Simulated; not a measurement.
## Si (Fd-3m): C_Si, q = 0

One charge state (0) of a substitutional impurity in Si (Fd-3m), run in a cell of 64 host atoms with 1 Si taken out and 1 C put in.

Program: an electronic-structure code. Level of theory: plane-wave PAW DFT, PBE; relaxation and single points of a defect supercell. Results are calculated unless marked as measured.

## Step 1: The structure

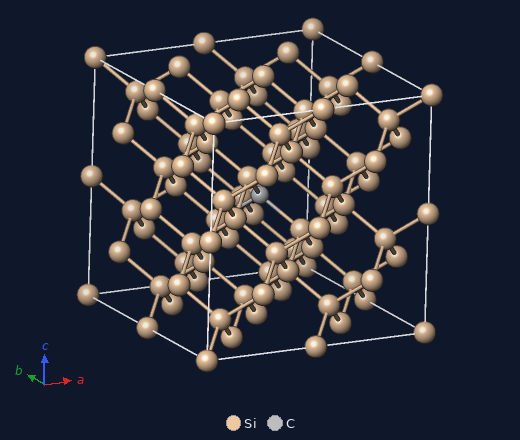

The starting structure, seen slightly off an axis (silicon light orange, carbon light grey). Bonds to atoms that aren't drawn are left out. Some periodic images of atoms are drawn too.

The cell holds 64 atoms: 63 Si and 1 C. Cell: a = 10.940 Å, b = 10.940 Å, c = 10.940 Å, α = 90.0°, β = 90.0°, γ = 90.0°. It derives from Si (space group Fd-3m). Nearest the centre at fractional (0.500, 0.500, 0.500): C57 at 0.00 Å, Si16 at 2.37 Å, Si38 at 2.37 Å, Si23 at 2.37 Å, Si61 at 2.37 Å, Si28 at 3.87 Å, Si19 at 3.87 Å, Si12 at 3.87 Å.

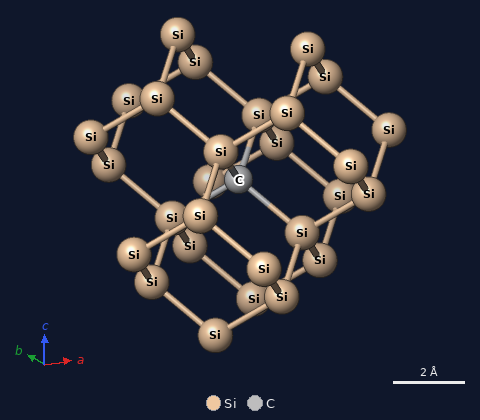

The atoms within 5 Å of the centre.

Coordinates:

```xyz
64
Lattice="10.9396 0.0000 0.0000 0.0000 10.9396 0.0000 0.0000 0.0000 10.9396" Properties=species:S:1:pos:R:3 pbc="T T T"
Si    0.0000    0.0000    0.0000
Si    0.0000    2.7349    2.7349
Si    2.7349    0.0000    2.7349
Si    2.7349    2.7349    0.0000
Si    1.3675    1.3675    1.3675
Si    1.3675    4.1024    4.1024
Si    4.1024    1.3675    4.1024
Si    4.1024    4.1024    1.3675
Si    0.0000    0.0000    5.4698
Si    0.0000    2.7349    8.2047
Si    2.7349    0.0000    8.2047
Si    2.7349    2.7349    5.4698
Si    1.3675    1.3675    6.8373
Si    1.3675    4.1024    9.5722
Si    4.1024    1.3675    9.5722
Si    4.1024    4.1024    6.8373
Si    0.0000    5.4698    0.0000
Si    0.0000    8.2047    2.7349
Si    2.7349    5.4698    2.7349
Si    2.7349    8.2047    0.0000
Si    1.3675    6.8373    1.3675
Si    1.3675    9.5722    4.1024
Si    4.1024    6.8373    4.1024
Si    4.1024    9.5722    1.3675
Si    0.0000    5.4698    5.4698
Si    0.0000    8.2047    8.2047
Si    2.7349    5.4698    8.2047
Si    2.7349    8.2047    5.4698
Si    1.3675    6.8373    6.8373
Si    1.3675    9.5722    9.5722
Si    4.1024    6.8373    9.5722
Si    4.1024    9.5722    6.8373
Si    5.4698    0.0000    0.0000
Si    5.4698    2.7349    2.7349
Si    8.2047    0.0000    2.7349
Si    8.2047    2.7349    0.0000
Si    6.8373    1.3675    1.3675
Si    6.8373    4.1024    4.1024
Si    9.5722    1.3675    4.1024
Si    9.5722    4.1024    1.3675
Si    5.4698    0.0000    5.4698
Si    5.4698    2.7349    8.2047
Si    8.2047    0.0000    8.2047
Si    8.2047    2.7349    5.4698
Si    6.8373    1.3675    6.8373
Si    6.8373    4.1024    9.5722
Si    9.5722    1.3675    9.5722
Si    9.5722    4.1024    6.8373
Si    5.4698    5.4698    0.0000
Si    5.4698    8.2047    2.7349
Si    8.2047    5.4698    2.7349
Si    8.2047    8.2047    0.0000
Si    6.8373    6.8373    1.3675
Si    6.8373    9.5722    4.1024
Si    9.5722    6.8373    4.1024
Si    9.5722    9.5722    1.3675
C     5.4698    5.4698    5.4698
Si    5.4698    8.2047    8.2047
Si    8.2047    5.4698    8.2047
Si    8.2047    8.2047    5.4698
Si    6.8373    6.8373    6.8373
Si    6.8373    9.5722    9.5722
Si    9.5722    6.8373    9.5722
Si    9.5722    9.5722    6.8373
```

The host's dielectric constants go in as inputs: 12.98 for the electrons alone, 12.98 with the ions, from a response run on this crystal (DFPT, PBE) at that run's own cell.

The cell's shortest repeat is 10.9 Å.

The run is spin-polarised, with the moment locked to 2 μB.

## Step 2: Relaxation, PBE

Each atom starts 0.05 Å or so off its site in a random direction: a symmetric start keeps its symmetry, and would miss off-centre moves and Jahn–Teller distortions. Forces are taken at the zone centre alone. The moment is locked at 2 μB to get this spin state; other moments, where tried, are runs of their own.

q0_M2.relax_smeared/input.yaml reads:

```yaml
crystal:
  lattice:
    - [5.46982097, 0.0, 0.0]
    - [0.0, 5.46982097, 0.0]
    - [0.0, 0.0, 5.46982097]
  atoms:
    - { symbol: Si, position: [0.0, 0.0, 0.0] }
    - { symbol: Si, position: [0.0, 0.5, 0.5] }
    - { symbol: Si, position: [0.5, 0.0, 0.5] }
    - { symbol: Si, position: [0.5, 0.5, 0.0] }
    - { symbol: Si, position: [0.25, 0.25, 0.25] }
    - { symbol: Si, position: [0.25, 0.75, 0.75] }
    - { symbol: Si, position: [0.75, 0.25, 0.75] }
    - { symbol: Si, position: [0.75, 0.75, 0.25] }
  supercell: [2, 2, 2]
  defects: [{ substitution: { at: 56, symbol: C } }]
basis:
  ecutwfc: 420
  xc_grid: 2
hamiltonian:
  xc: pbe
kpoints:
  mp_grid: { grid: [1, 1, 1] }
magnetization:
  spin_polarized: true
  initial_magnetization: 2
  spin_locking: { lock_magnetization: hard }
scf:
  occupations: { method: fermi_dirac, width: 0.01 }
  max_iter: 60
output:
  forces: true
  charged_corrections: { epsilon: 12.98, static_epsilon: 12.98 }
relax:
  f_tol: 0.01
  max_steps: 80
  random_displacement: { amplitude: 0.05, seed: 558 }
checkpoint:
  write: "../q0_M2.relax_smeared.run"
  compress: false
  write_wavefunctions: true
  write_every: 100000
```

The run is started by

```console
$ dft run input.yaml --threads 4 --pin off --max-ram 8478MiB --backend cpu --events-out ev --progress --plain --runs-dir out
```

Numbers of over 12 decimals in the logs are rounded to 6 here.

The log of the run:

```text
[... repeated set-up lines and file paths are left out, and long positions are rounded to six places ...]
Engine: dft, aarch64-unknown-linux-gnu
Pseudopotentials: kind: paw
Pseudopotential: Si, paw, valence charge 4, recommended cutoff 420 eV (normal), Si.paw
Pseudopotential: C, paw, valence charge 4, recommended cutoff 420 eV (normal), C.paw
Functional definition: PBE
  parameter kappa = 0.804
  parameter beta = 0.066725
  exchange = pbe_x(kappa = kappa, mu = beta*pi^2/3)
  correlation = pbe_c(beta = beta)
Crystal: 64 atoms, lattice volume = 1309.210 Å³
Basis set: ecut = 420 eV, 25677 PW (Γ), exchange–correlation on 150×150×150 points (8 copies of the dense FFT grid, shifted against one another)
Bands: 193, of which v1, the nominal top of the filled ones, is band 128 counted from 1 (127 counted from 0)
Symmetry: 1 space group operations
k-points: 1
Non-local potential: Si, projectors of the file, l = 0: 2, l = 1: 2, l = 2: 2
Non-local potential: C, projectors of the file, l = 0: 2, l = 1: 2, l = 2: 1
PAW form: soft (Blöchl's): semilocal exchange-correlation on the pseudo side does not see the compensation charge
PAW one-centre angular grid: Si, 110 points (default); XC on 64 Gauss nodes
PAW one-centre angular grid: C, 110 points (default); XC on 64 Gauss nodes
Initial density: superposition of atomic densities (chi_scale 0.1, normalization cell, long waves kept (reshape's long-wave potential 0.19 eV rms))
Starting moments: Σ|m| = 2 μB on 64 of 64 sites
Initial wavefunctions: pseudopotential atomic-orbital guess
Functional: x = pbe(κ = 0.804, μ = 0.219515), c = pbe(β = 0.066725)
SCF iter   1: F=—  HF=-40301.519144 eV  |F-HF|=—  |Δ(HF+E_count)|=         —  Δρ=2.33e-2 (↑2.33e-2 ↓2.33e-2)  dr2=2.87e1  dr2_m=1.28e-2  M=2.000 μB ∫|m|=2.000 μB  β_m=0.30  ethr=3.10e-3  ⟨swp⟩=7.0  Hψ=1936  notcnv=0  defer=42
preconditioner: auto → Resta (q_TF=auto, 2.079 Å⁻¹)  ε∞=5.2  [insulator: Δε(μ)=0.036 eV  Ē_g=7.977 eV  σ=0.010 eV  W_gap=0.71  n_scr=202 (ndim 8)  ℏωp=16.4 eV  f_vac=0.000  D(μ)=27.23/eV (n_scr^D=170)  ε∞_Penn≈5.2]
spin=Collinear: Resta preconditioning applied to the charge; magnetization (m = ρ↑ − ρ↓) channel mixes plain (no charge-response kernel on spin).
SCF iter   2: F=—  HF=-40298.719074 eV  |F-HF|=—  |Δ(HF+E_count)|=    2.80e0  Δρ=1.75e-2 (↑1.75e-2 ↓1.74e-2)  dr2=1.54e1  dr2_m=5.98e-3  M=2.000 μB ∫|m|=2.003 μB  β_m=0.65  ethr=3.10e-3  ⟨swp⟩=1.0  Hψ=444  notcnv=0  defer=44
SCF iter   3: F=—  HF=-40295.730407 eV  |F-HF|=—  |Δ(HF+E_count)|=    2.99e0  Δρ=4.91e-3 (↑4.80e-3 ↓4.91e-3)  dr2=2.82e0  dr2_m=1.48e-3  M=2.000 μB ∫|m|=2.053 μB  β_m=0.55  ethr=3.10e-3  ⟨swp⟩=2.0  Hψ=514  notcnv=0  defer=44
SCF iter   4: F=—  HF=-40295.401741 eV  |F-HF|=—  |Δ(HF+E_count)|=   3.29e-1  Δρ=1.20e-3 (↑1.20e-3 ↓1.18e-3)  dr2=9.40e-2  dr2_m=6.46e-5  M=2.000 μB ∫|m|=2.062 μB  β_m=0.65  ethr=1.10e-3  ⟨swp⟩=2.5  Hψ=677  notcnv=0  defer=108
SCF iter   5: F=—  HF=-40295.465741 eV  |F-HF|=—  |Δ(HF+E_count)|=   6.40e-2  Δρ=5.30e-4 (↑5.30e-4 ↓5.29e-4)  dr2=1.63e-2  dr2_m=6.80e-6  M=2.000 μB ∫|m|=2.064 μB  β_m=0.83  ethr=3.67e-5  ⟨swp⟩=3.0  Hψ=539  notcnv=0  defer=108
SCF iter   6: F=—  HF=-40295.490864 eV  |F-HF|=—  |Δ(HF+E_count)|=   2.51e-2  Δρ=7.93e-5 (↑7.89e-5 ↓7.93e-5)  dr2=5.72e-4  dr2_m=5.07e-7  M=2.000 μB ∫|m|=2.065 μB  β_m=0.86  ethr=6.38e-6  ⟨swp⟩=2.5  Hψ=566  notcnv=0  defer=108
SCF iter   7: F=—  HF=-40295.490996 eV  |F-HF|=—  |Δ(HF+E_count)|=   1.32e-4  Δρ=2.00e-5 (↑2.00e-5 ↓1.99e-5)  dr2=3.22e-5  dr2_m=4.55e-8  M=2.000 μB ∫|m|=2.065 μB  β_m=0.90  ethr=2.24e-7  ⟨swp⟩=2.0  Hψ=647  notcnv=0  defer=108
SCF iter   8: F=—  HF=-40295.491042 eV  |F-HF|=—  |Δ(HF+E_count)|=   4.65e-5  Δρ=5.07e-6 (↑5.07e-6 ↓4.94e-6)  dr2=3.12e-6  dr2_m=4.96e-9  M=2.000 μB ∫|m|=2.065 μB  β_m=0.89  ethr=1.26e-8  ⟨swp⟩=2.0  Hψ=535  notcnv=0  defer=108
SCF iter   9: F=-40295.491045 eV  HF=-40295.491044 eV  |F-HF|=1.06e-7  |Δ(HF+E_count)|=   2.09e-6  Δρ=1.38e-6 (↑1.38e-6 ↓1.30e-6)  dr2=2.01e-7  dr2_m=8.07e-10  M=2.000 μB ∫|m|=2.065 μB  ethr=9.77e-10  ⟨swp⟩=4.0  Hψ=901  notcnv=0
SCF 1 converged in 9 iterations: F = -40295.491045 eV  dr2 = 2.01e-7
  greatest PAW one-centre occupation: 0.688 electrons in one spin orbital (limit 2), on the C atom at site 56 (counted from 0), in its partial waves of l = 0
relax step   1: F+E_penalty+E_count = -40295.49104453 eV  Δ(F+E_penalty+E_count) = +0.000e0 eV  max|allowed force component| = 1.706e0 eV/Å  Δτ_max = 0.0000 Å  (9 SCF iters, dr2 threshold 2.50e-6 eV, accepted)
[... the SCF cycles and remarks between the steps are left out from here to the last step ...]
relax step   2: F+E_penalty+E_count = -40297.62550071 eV  Δ(F+E_penalty+E_count) = -2.134e0 eV  max|allowed force component| = 8.709e-1 eV/Å  Δτ_max = 0.1949 Å  (6 SCF iters, dr2 threshold 1.00e-4 eV, accepted)
relax step   3: F+E_penalty+E_count = -40298.18574119 eV  Δ(F+E_penalty+E_count) = -5.602e-1 eV  max|allowed force component| = 3.840e-1 eV/Å  Δτ_max = 0.1400 Å  (6 SCF iters, dr2 threshold 4.74e-5 eV, accepted)
relax step   4: F+E_penalty+E_count = -40298.24523582 eV  Δ(F+E_penalty+E_count) = -5.949e-2 eV  max|allowed force component| = 9.462e-2 eV/Å  Δτ_max = 0.0785 Å  (6 SCF iters, dr2 threshold 2.87e-5 eV, accepted)
relax step   5: F+E_penalty+E_count = -40298.21574142 eV  Δ(F+E_penalty+E_count) = +2.949e-2 eV  max|allowed force component| = 1.624e-1 eV/Å  Δτ_max = 0.0237 Å  (7 SCF iters, dr2 threshold 5.60e-7 eV, rejected (line search))
relax step   6: F+E_penalty+E_count = -40298.24846366 eV  Δ(F+E_penalty+E_count) = -3.228e-3 eV  max|allowed force component| = 7.815e-3 eV/Å  Δτ_max = 0.0118 Å  (8 SCF iters, accepted)
SCF iter   1: F=—  HF=-40298.249143 eV  |F-HF|=—  |Δ(HF+E_count)|=         —  Δρ=2.05e-5 (↑2.01e-5 ↓2.05e-5)  dr2=1.93e-5  dr2_m=7.59e-8  M=2.000 μB ∫|m|=2.100 μB  β_m=0.30  ethr=7.90e-8  ⟨swp⟩=4.5  Hψ=897  notcnv=0  defer=107
SCF iter   2: F=—  HF=-40298.248513 eV  |F-HF|=—  |Δ(HF+E_count)|=   6.30e-4  Δρ=1.46e-5 (↑1.43e-5 ↓1.46e-5)  dr2=8.64e-6  dr2_m=4.38e-8  M=2.000 μB ∫|m|=2.100 μB  β_m=0.62  ethr=7.55e-9  ⟨swp⟩=1.0  Hψ=444  notcnv=0  defer=107
SCF iter   3: F=—  HF=-40298.248512 eV  |F-HF|=—  |Δ(HF+E_count)|=   8.21e-7  Δρ=3.07e-6 (↑3.07e-6 ↓3.01e-6)  dr2=4.54e-7  dr2_m=4.29e-9  M=2.000 μB ∫|m|=2.100 μB  β_m=0.64  ethr=3.38e-9  ⟨swp⟩=2.0  Hψ=485  notcnv=0  defer=107
iter 4 did not close the SCF: its close was put off for a magnetic moment that had not settled (scf_convergence_deferred on its scf_iter line)
SCF iter   4: F=-40298.248512 eV  HF=-40298.248512 eV  |F-HF|=4.69e-9  |Δ(HF+E_count)|=   2.82e-9  Δρ=7.18e-7 (↑7.18e-7 ↓6.90e-7)  dr2=3.32e-8  dr2_m=7.62e-10  M=2.000 μB ∫|m|=2.100 μB  β_m=0.71  ethr=3.91e-11  ⟨swp⟩=5.0  Hψ=1168  notcnv=0
SCF iter   5: F=-40298.248512 eV  HF=-40298.248512 eV  |F-HF|=1.22e-9  |Δ(HF+E_count)|=   6.40e-9  Δρ=2.50e-7 (↑2.50e-7 ↓2.13e-7)  dr2=3.45e-9  dr2_m=1.46e-10  M=2.000 μB ∫|m|=2.100 μB  ethr=1.30e-11  ⟨swp⟩=1.0  Hψ=932  notcnv=0
SCF 7 converged in 5 iterations: F = -40298.248512 eV  dr2 = 3.45e-9
relax step   7: F+E_penalty+E_count = -40298.24851245 eV  Δ(F+E_penalty+E_count) = -4.879e-5 eV  max|allowed force component| = 3.513e-3 eV/Å  Δτ_max = 0.0012 Å  (5 SCF iters, accepted)
NSCF: frozen V_eff on 1 k-points
the band table was solved once a step of the walk had ended and its energy, with any forces and stress, was formed, with the checks that follow a solve (2143 applications of the Hamiltonian). They found nothing against the state; [...]
SCF converged after 5 iterations
Magnetization: 2.0000 μB (129.0000 up, 127.0000 down)
Absolute magnetization: 2.1042 μB (∫|ρ↑−ρ↓|, with the PAW one-centre terms)
Spin contamination: 0.0014 ħ² per cell (⟨S²⟩ above its minimum at these occupations)
Per-site moments (μB) at R_I (Å): [(0.00896061, 0.976215), (0.00884162, 0.974896), (0.00905036, 0.974851), [... 61 left out ...]
Free energy (F): -40298.248512 eV
Harris-Foulkes:  -40298.248512 eV  (|F-HF|=1.22e-9)
Internal energy: -40298.247709 eV  (E = F + TS)
E sigma→0 (E₀):  -40298.248111 eV
Entropy (-TS):   -0.000803 eV (-0.013 meV/atom)
Fermi energy:    6.279635 (↑ 6.577521, ↓ 6.010810) eV
--- Per-component energies (eV) ---
  E_band       = 251.196351
  E_kinetic    = 2612.825707
  E_local      = -1958.550985  (includes V_loc(G=0)·N_el)
  E_nonlocal   = 1645.486119
  E_hartree    = 549.557886
  E_xc         = -3509.782499
  E_vxc        = -2985.255584  (∫ρ·V_xc dr)
  E_paw        = -32403.883870  (= ΣΔE_a)
  E_vpaw       = -162.425278  (= ΣTr[D̂ρ^β])
  E_aug_tail   = 0.000396  (compensation charges beyond the density's cutoff)
  E_ewald      = -7233.900463
  E_smearing   = -0.000803  (= −TS)
  E_closure    = 0.000000  (closes the sum)
  Σ components = -40298.248512   (vs F -40298.248512, Δ=0.00e0)
--- Forces (eV/Å), atoms counted from 1 ---
  atom   1  Si     0.00038576     0.00019195     0.00007558
  atom   2  Si     0.00004444     0.00001484    -0.00025026
  [... 9 atoms left out ...]
  atom  12  Si     0.00020069     0.00039977     0.00051453
  [... 3 atoms left out ...]
  atom  16  Si     0.00018817    -0.00068436    -0.00006056
  [... 2 atoms left out ...]
  atom  19  Si     0.00094822     0.00000761     0.00068411
  [... 3 atoms left out ...]
  atom  23  Si     0.00278251    -0.00264308     0.00169246
  [... 4 atoms left out ...]
  atom  28  Si     0.00015019     0.00008415     0.00034468
  [... 9 atoms left out ...]
  atom  38  Si     0.00050332    -0.00059082    -0.00081694
  [... 3 atoms left out ...]
  atom  42  Si     0.00027020    -0.00026915    -0.00071662
  [... 1 atom left out ...]
  atom  44  Si     0.00000820    -0.00014546     0.00022335
  [... 12 atoms left out ...]
  atom  57  C     -0.00351287     0.00247537    -0.00152757
  [... 3 atoms left out ...]
  atom  61  Si     0.00121035     0.00035542     0.00049573
  [... 3 atoms left out ...]
  max |Σ_I F_I| component: 6.63e-7 eV/Å
--- Band table (eV) ---
  k-point 0 ↑: bands = ["-6.5812", "-5.6275", "-4.7591", "-4.7591", [... 185 left out ...] "10.5475", "10.6491", "10.6491", "10.6508"]
  k-point 0 ↓: bands = ["-6.5064", "-5.5949", "-4.7250", "-4.7250", [... 185 left out ...] "10.5879", "10.6830", "10.6830", "10.6879"]
--- Relaxed structure (7 steps of the walk, 6 accepted, 0 SCFs on fresh bases) ---
  F+E_penalty+E_count = -40298.24851245 eV   max|allowed force component| = 3.513e-3 eV/Å
  atoms:
    - { symbol: Si, position: [-0.000825, 0.000550, 0.000449] }
    - { symbol: Si, position: [-0.001753, 0.250929, 0.250855] }
    [... 9 atoms left out ...]
    - { symbol: Si, position: [0.255761, 0.257052, 0.501181] }
    [... 3 atoms left out ...]
    - { symbol: Si, position: [0.392483, 0.392482, 0.607162] }
    [... 2 atoms left out ...]
    - { symbol: Si, position: [0.255712, 0.501285, 0.256966] }
    [... 3 atoms left out ...]
    - { symbol: Si, position: [0.392436, 0.607281, 0.392370] }
    [... 4 atoms left out ...]
    - { symbol: Si, position: [0.255451, 0.744271, 0.499466] }
    [... 9 atoms left out ...]
    - { symbol: Si, position: [0.606982, 0.392768, 0.392666] }
    [... 3 atoms left out ...]
    - { symbol: Si, position: [0.498447, 0.257081, 0.743916] }
    [... 1 atom left out ...]
    - { symbol: Si, position: [0.742675, 0.257049, 0.499979] }
    [... 12 atoms left out ...]
    - { symbol: C, position: [0.498928, 0.500806, 0.500718] }
    [... 3 atoms left out ...]
    - { symbol: Si, position: [0.607236, 0.607253, 0.607155] }
    [... 3 atoms left out ...]
```

Run time: 84 s. Hardware: 4 threads of Arm Neoverse V1, shared host; peak memory 1.7 GiB; 5.5 min of CPU time.

The steps of the relaxation:

```
step  energy less that of the first step (eV)  largest force component (eV/Å)
   1                                   0.0000                          1.7060
   2                                  -2.1345                          0.8709
   3                                  -2.6947                          0.3840
   4                                  -2.7542                          0.0946
   5                                  -2.7247                          0.1624
   6                                  -2.7574                          0.0078
   7                                  -2.7575                          0.0035
```

Relaxation step 5 was tried and not accepted.

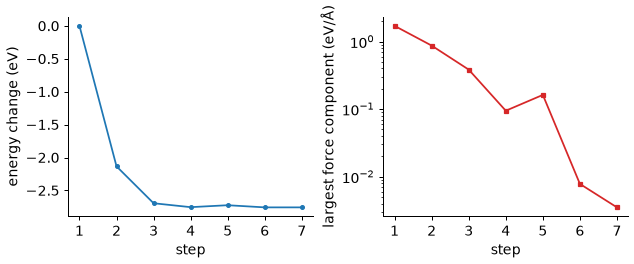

Energy and largest force along the relaxation.

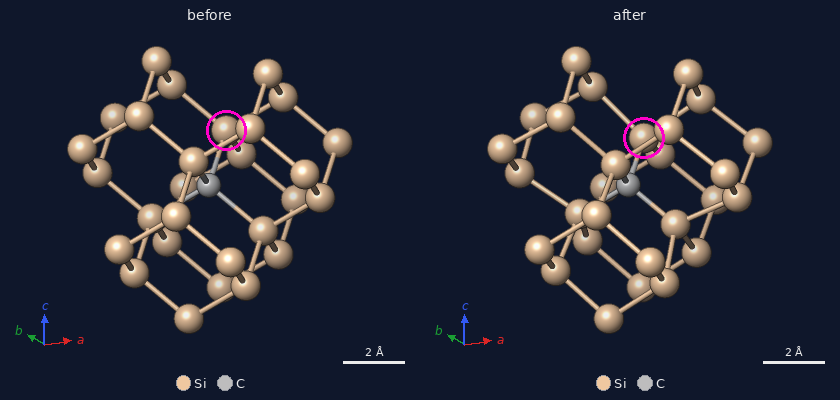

Before and after: the atoms that start within 5 Å of the centre. Si61, which moves most, is ringed if it is among them.

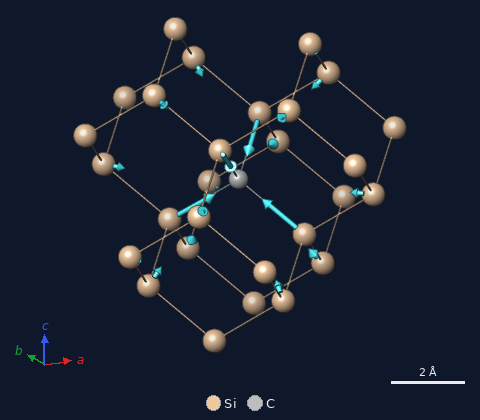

Displacements in the relaxation from the typed sites near the centre, exaggerated, the mean shift taken out; the longest in the cell stands for 0.34 Å.

The atoms that moved most (Å, from the sites as typed, ahead of the random displacement, the mean shift of all atoms taken out):

```
atom      dx      dy      dz  length
Si61  -0.189  -0.197  -0.197   0.336
Si16   0.197   0.189  -0.197   0.336
Si23   0.196  -0.196   0.189   0.336
Si38  -0.192   0.192   0.192   0.332
Si34   0.002   0.075   0.075   0.106
Si44  -0.075   0.075  -0.002   0.106
Si51  -0.075  -0.002   0.074   0.105
Si59  -0.075   0.012  -0.068   0.102
```

The largest force component ends at 0.0035 eV/Å, within the tolerance of 0.01 eV/Å. The energy fell by 2.76 eV, counted from the randomly displaced start.

Neighbours of C57 at the end:

```
atom  distance (Å)
Si61         2.029
Si16         2.029
Si23         2.029
Si38         2.047
Si27         3.766
Si59         3.766
Si60         3.766
Si58         3.767
Si12         3.767
Si42         3.767
Si50         3.767
Si28         3.767
Si19         3.767
Si44         3.771
Si34         3.771
Si51         3.771
```

(Part 1 of 2 ends here.)

[Logs are printed without paths, hosts, clocks, repeated set-up lines and the standing remarks that a program may print on its own settings, such as how far it seeks lower states.]

[Hosts, paths, dates, database ids (printed as entryN), source tags and the programs' standing remarks are cut or masked in the printed files.]

[A defect's name tells the site on which it was built; relaxed atoms can leave that site.]

[For some hosts the program warned that the k-mesh of the response run may be too coarse for force constants and the static dielectric constant; such warnings are not shown here.]
